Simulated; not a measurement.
# CH8ClNSi2: single points with varied inputs, part 2 of 2

Gaussian basis; the settings change from run to run.

## 7. B3LYP/cc-pVDZ

This run has charge +1, multiplicity 2.

in.yaml

```yaml
crystal:
  periodic: [false, false, false]
  atoms:
    - {symbol: Si, position_ang: [-2.068093, -0.412924, 0.608658]}
    - {symbol: N, position_ang: [-0.527830, -0.573054, -0.141806]}
    - {symbol: C, position_ang: [0.706279, -0.076770, 0.450877]}
    - {symbol: Si, position_ang: [1.695958, 0.695782, -0.942178]}
    - {symbol: Cl, position_ang: [3.582213, 1.237526, -0.308427]}
    - {symbol: H, position_ang: [-2.286184, 1.022403, 0.929498]}
    - {symbol: H, position_ang: [-3.082183, -0.903074, -0.358864]}
    - {symbol: H, position_ang: [-2.215298, -1.174776, 1.884773]}
    - {symbol: H, position_ang: [-0.390847, -1.326747, -0.796713]}
    - {symbol: H, position_ang: [0.471092, 0.707027, 1.178625]}
    - {symbol: H, position_ang: [1.274109, -0.840988, 0.996821]}
    - {symbol: H, position_ang: [1.849291, -0.296258, -2.036562]}
    - {symbol: H, position_ang: [1.011791, 1.907055, -1.449904]}
basis:
  gaussian: {orbitals: cc-pVDZ}
total_charge: 1
magnetization: {spin_polarized: true, initial_magnetization: 1}
hamiltonian: {xc: {name: B3LYP}}
```

On the command line:

```
dft run in.yaml --threads 4 --pin off --events-out ev --progress --plain --max-ram 10444MiB
```

Log, shortened:

```text
Functional definition: B3LYP
  name "B3LYP"
  cite "Stephens, Devlin, Chabalowski & Frisch, J. Phys. Chem. 98, 11623 (1994) doi:10.1021/j100096a001"
  cite "Becke, Phys. Rev. A 38, 3098 (1988) doi:10.1103/PhysRevA.38.3098"
  cite "Lee, Yang & Parr, Phys. Rev. B 37, 785 (1988) doi:10.1103/PhysRevB.37.785"
  cite "Vosko, Wilk & Nusair, Can. J. Phys. 58, 1200 (1980) doi:10.1139/p80-159"
[...]
1171 factors; integrals over basis functions are off by at most 1.2e-3 eV
[...]
mean field -30929.46634084 eV, -1136.6369232804 hartree, gradient 3.8e-5 eV, S^2 0.755140; 3 other end points of the search recorded, 0 dependent functions left out
reference -30929.46664546 eV, -1136.6369344750 hartree; 33, 32 occupied and 89, 90 virtual orbitals, 1171 factors
Total energy: -30929.46664546 eV, -1136.6369344750 hartree
```

It took 4.2 s on 4 threads of Arm Neoverse V1, shared host; peak memory 0.4 GiB.

⟨S²⟩ 0.755.

## 8. RPBE/cc-pVDZ

in.yaml, as its differences from that of step 7:

```diff
@@ -18,4 +18,3 @@
   gaussian: {orbitals: cc-pVDZ}
-total_charge: 1
-magnetization: {spin_polarized: true, initial_magnetization: 1}
-hamiltonian: {xc: {name: B3LYP}}
+hamiltonian: {xc: {name: RPBE}}
+output: {forces: true}
```

The command is unchanged.

Log, shortened:

```text
Functional definition: RPBE
  name "RPBE"
  cite "Hammer, Hansen & Nørskov, Phys. Rev. B 59, 7413 (1999) doi:10.1103/PhysRevB.59.7413"
  cite "Perdew, Burke & Ernzerhof, Phys. Rev. Lett. 77, 3865 (1996) doi:10.1103/PhysRevLett.77.3865"
[...]
1582 factors; their error is unknown
[...]
mean field -30933.81483607 eV, -1136.7967275329 hartree, gradient 2.8e-5 eV, S^2 0.000000; 0 other end points of the search recorded, 0 dependent functions left out
[...]
reference -30933.81488008 eV, -1136.7967291500 hartree; 33, 33 occupied and 89, 89 virtual orbitals, 1582 factors
Total energy: -30933.81488008 eV, -1136.7967291500 hartree
Atom 0 at    -2.068093    -0.412924     0.608658 Å, force    -0.794533     0.028747     0.375362 eV/Å
Atom 1 at    -0.527830    -0.573054    -0.141806 Å, force     0.477000     0.254362    -0.395665 eV/Å
[...]
Atom 3 at     1.695958     0.695782    -0.942178 Å, force    -0.325467    -0.008216    -0.322720 eV/Å
Atom 4 at     3.582213     1.237526    -0.308427 Å, force     0.980280     0.285935     0.297920 eV/Å
Atom 5 at    -2.286184     1.022403     0.929498 Å, force    -0.088320     0.433957     0.092616 eV/Å
Atom 6 at    -3.082183    -0.903074    -0.358864 Å, force    -0.310767    -0.143621    -0.291557 eV/Å
Atom 7 at    -2.215298    -1.174776     1.884773 Å, force    -0.086783    -0.240174     0.417500 eV/Å
Atom 8 at    -0.390847    -1.326747    -0.796713 Å, force     0.094497    -0.542326    -0.428193 eV/Å
Atom 9 at     0.471092     0.707027     1.178625 Å, force    -0.096940     0.377063     0.368286 eV/Å
Atom 10 at     1.274109    -0.840988     0.996821 Å, force     0.344252    -0.392592     0.315468 eV/Å
Atom 11 at     1.849291    -0.296258    -2.036562 Å, force     0.041311    -0.303360    -0.348983 eV/Å
Atom 12 at     1.011791     1.907055    -1.449904 Å, force    -0.220493     0.373974    -0.175407 eV/Å
Dipole moment:    -0.221659    -0.245856    -0.011641 e Å
```

It took 1.6 s on 4 threads of Arm Neoverse V1, shared host.

Largest force 1.064 eV/Å, dipole 1.59 D.

## 9. BLYP/cc-pVTZ

This run has unrestricted orbitals, D3(BJ) dispersion.

in.yaml, as its differences from that of step 8:

```diff
@@ -17,4 +17,5 @@
 basis:
-  gaussian: {orbitals: cc-pVDZ}
-hamiltonian: {xc: {name: RPBE}}
+  gaussian: {orbitals: cc-pVTZ}
+magnetization: {spin_polarized: true, initial_magnetization: 0}
+hamiltonian: {xc: {name: BLYP}, dispersion: d3bj}
 output: {forces: true}
```

Launched as before.

Log, shortened:

```text
Functional definition: BLYP
  name "BLYP"
  cite "Becke, Phys. Rev. A 38, 3098 (1988) doi:10.1103/PhysRevA.38.3098"
  cite "Lee, Yang & Parr, Phys. Rev. B 37, 785 (1988) doi:10.1103/PhysRevB.37.785"
[...]
1642 factors; their error is unknown
[...]
mean field -30937.22520237 eV, -1136.9220561826 hartree, gradient 2.6e-5 eV, S^2 0.000000; 0 other end points of the search recorded, 0 dependent functions left out
[...]
reference -30937.22564478 eV, -1136.9220724409 hartree; 33, 33 occupied and 241, 241 virtual orbitals, 1642 factors
Total energy: -30937.93475986 eV, -1136.9481319393 hartree
Atom 0 at    -2.068093    -0.412924     0.608658 Å, force    -0.479952     0.031981     0.189637 eV/Å
Atom 1 at    -0.527830    -0.573054    -0.141806 Å, force    -0.072254    -0.031448    -0.271003 eV/Å
Atom 2 at     0.706279    -0.076770     0.450877 Å, force     0.278876     0.062450     0.343563 eV/Å
Atom 3 at     1.695958     0.695782    -0.942178 Å, force    -0.300246     0.001608    -0.379492 eV/Å
Atom 4 at     3.582213     1.237526    -0.308427 Å, force     0.648674     0.188478     0.207757 eV/Å
Atom 5 at    -2.286184     1.022403     0.929498 Å, force    -0.017884     0.089994     0.023920 eV/Å
Atom 6 at    -3.082183    -0.903074    -0.358864 Å, force    -0.072548    -0.029519    -0.057159 eV/Å
Atom 7 at    -2.215298    -1.174776     1.884773 Å, force    -0.023454    -0.049940     0.103199 eV/Å
Atom 8 at    -0.390847    -1.326747    -0.796713 Å, force     0.043247    -0.242781    -0.213719 eV/Å
Atom 9 at     0.471092     0.707027     1.178625 Å, force    -0.021128     0.069772     0.091394 eV/Å
Atom 10 at     1.274109    -0.840988     0.996821 Å, force     0.088505    -0.093324     0.087893 eV/Å
Atom 11 at     1.849291    -0.296258    -2.036562 Å, force    -0.009031    -0.068039    -0.081080 eV/Å
Atom 12 at     1.011791     1.907055    -1.449904 Å, force    -0.062804     0.070768    -0.044909 eV/Å
Dipole moment:    -0.195295    -0.238177    -0.008379 e Å
```

Wall time 6 s (4 threads of Arm Neoverse V1, shared host); peak memory 0.5 GiB.

Largest force 0.707 eV/Å, dipole 1.48 D, ⟨S²⟩ 0.000.

## 10. PBE0/aug-cc-pVTZ

This run has charge +1, multiplicity 2, atoms shaken by 0.15 Å, a point charge of -1.00 e beside it, D3(BJ) with three-body dispersion, relativity set to scalar.

in.yaml

```yaml
crystal:
  periodic: [false, false, false]
  atoms:
    - {symbol: Si, position_ang: [-2.166345, -0.191122, 0.285710]}
    - {symbol: N, position_ang: [-0.426025, -0.610087, -0.007728]}
    - {symbol: C, position_ang: [0.857157, -0.038797, 0.446164]}
    - {symbol: Si, position_ang: [1.841143, 0.560440, -0.857983]}
    - {symbol: Cl, position_ang: [3.651380, 1.204831, -0.319093]}
    - {symbol: H, position_ang: [-2.554846, 1.048803, 0.902892]}
    - {symbol: H, position_ang: [-3.045160, -0.874846, -0.298205]}
    - {symbol: H, position_ang: [-2.241526, -1.325092, 2.097386]}
    - {symbol: H, position_ang: [-0.374568, -1.395907, -0.706865]}
    - {symbol: H, position_ang: [0.444676, 0.706770, 1.210872]}
    - {symbol: H, position_ang: [1.506521, -0.918473, 1.299861]}
    - {symbol: H, position_ang: [2.195775, -0.079803, -2.216140]}
    - {symbol: H, position_ang: [1.053678, 1.847001, -1.278368]}
basis:
  gaussian: {orbitals: aug-cc-pVTZ, point_charges: [{charge: -1.00, position_ang: [8.423, -0.118, 0.865]}]}
total_charge: 1
magnetization: {spin_polarized: true, initial_magnetization: 1}
hamiltonian: {xc: {name: PBE0}, dispersion: d3bjatm, pseudopotentials: {relativity: scalar}}
output: {forces: true}
```

Same command.

Log, shortened:

```text
Functional definition: PBE0
  name "PBE0"
  cite "Adamo & Barone, J. Chem. Phys. 110, 6158 (1999) doi:10.1063/1.478522"
  cite "Perdew, Burke & Ernzerhof, Phys. Rev. Lett. 77, 3865 (1996) doi:10.1103/PhysRevLett.77.3865"
  parent pbe
[...]
1998 factors; their error is unknown
[...]
mean field -30978.53859775 eV, -1138.4402954597 hartree, gradient 2.9e-5 eV, S^2 0.799038; 3 other end points of the search recorded, 0 dependent functions left out
[...]
reference -30978.53865190 eV, -1138.4402974498 hartree; 33, 32 occupied and 393, 394 virtual orbitals, 1998 factors
Total energy: -30978.85334948 eV, -1138.4518623722 hartree
Relativity: scalar
Atom 0 at    -2.166345    -0.191122     0.285710 Å, force     6.523189     1.451344     5.043035 eV/Å
Atom 1 at    -0.426025    -0.610087    -0.007728 Å, force    -1.397446    -0.744643    -0.988425 eV/Å
[...]
Atom 3 at     1.841143     0.560440    -0.857983 Å, force     2.286544     3.545892    -4.799443 eV/Å
Atom 4 at     3.651380     1.204831    -0.319093 Å, force     0.560228     0.009936     0.761826 eV/Å
Atom 5 at    -2.554846     1.048803     0.902892 Å, force     0.238662     0.780483     0.112031 eV/Å
Atom 6 at    -3.045160    -0.874846    -0.298205 Å, force    -4.261907    -3.643834    -3.637919 eV/Å
Atom 7 at    -2.241526    -1.325092     2.097386 Å, force     0.164535     0.958422    -1.572853 eV/Å
Atom 8 at    -0.374568    -1.395907    -0.706865 Å, force     0.270876     0.864732     1.021367 eV/Å
Atom 9 at     0.444676     0.706770     1.210872 Å, force     1.544512    -0.382372    -1.114096 eV/Å
Atom 10 at     1.506521    -0.918473     1.299861 Å, force    -1.815043     2.264805    -2.730423 eV/Å
Atom 11 at     2.195775    -0.079803    -2.216140 Å, force    -0.897836    -0.505384     1.099624 eV/Å
Atom 12 at     1.053678     1.847001    -1.278368 Å, force     0.265700    -0.984332     0.327766 eV/Å
Dipole moment:    -1.484640    -0.722569     0.351197 e Å
```

It took 43 s on 4 threads of Arm Neoverse V1, shared host; peak memory 2.7 GiB.

Largest force 8.372 eV/Å, ⟨S²⟩ 0.799.

## 11. The runs in one table

| level | charge | multiplicity | geometry | functions | energy (eV) | time |
| --- | --- | --- | --- | --- | --- | --- |
| PBEsol/STO-3G | -1 | 2 | relaxed | 45 | -30501.074 | 0.9 s |
| PBE0/aug-pcseg-2 | -1 | 2 | relaxed | 426 | -30925.730 | 2.4 min |
| CCSD(T)/def2-mTZVPP | 0 | 1 | relaxed | 164 | -30891.710 | 30 s |
| wPBEh/def2-mTZVP | 0 | 1 | shaken, point charge | 128 | -30924.991 | 1.9 s |
| RPBE/ANO-RCC-VTZP | 0 | 1 | shaken | 274 | -31009.301 | 11 s |
| B3LYP/cc-pVDZ | 1 | 2 | relaxed | 122 | -30929.467 | 4.2 s |
| RPBE/cc-pVDZ | 0 | 1 | relaxed | 122 | -30933.815 | 1.6 s |
| BLYP/cc-pVTZ | 0 | 1 | relaxed | 274 | -30937.935 | 6 s |
| PBE0/aug-cc-pVTZ | 1 | 2 | shaken, point charge | 426 | -30978.853 | 43 s |

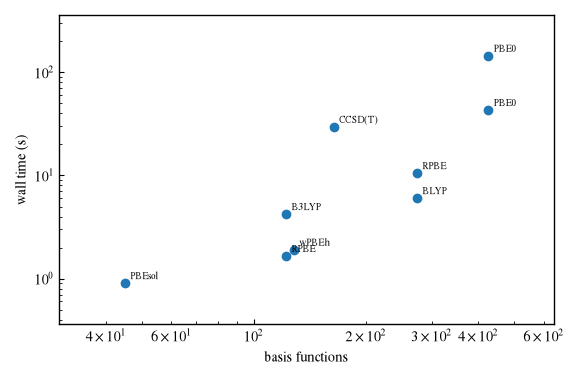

Wall time against the number of basis functions (shared host).

## 12. What came out

This closing draws on all 2 parts.

```
                                         quantity                      value
                                             runs                          9
                                         quickest       PBEsol/STO-3G, 0.9 s
                                          slowest  PBE0/aug-pcseg-2, 2.4 min
spread of total energies, same state and geometry                    46.2 eV
                  dipole, same state and geometry             1.48 to 1.59 D
```

**Reading.** PBE0/aug-pcseg-2 took 161 times as long as PBEsol/STO-3G. The jobs differ in tasks and options as well as level. The totals spread over 46 eV; they can't be compared across methods or bases. At the PBE0-D4/def2-TZVP geometry and in the same state, the sound runs without point charges leave forces up to 1.06 eV/Å (RPBE/cc-pVDZ), against 5.6 eV/Å where the atoms were moved.
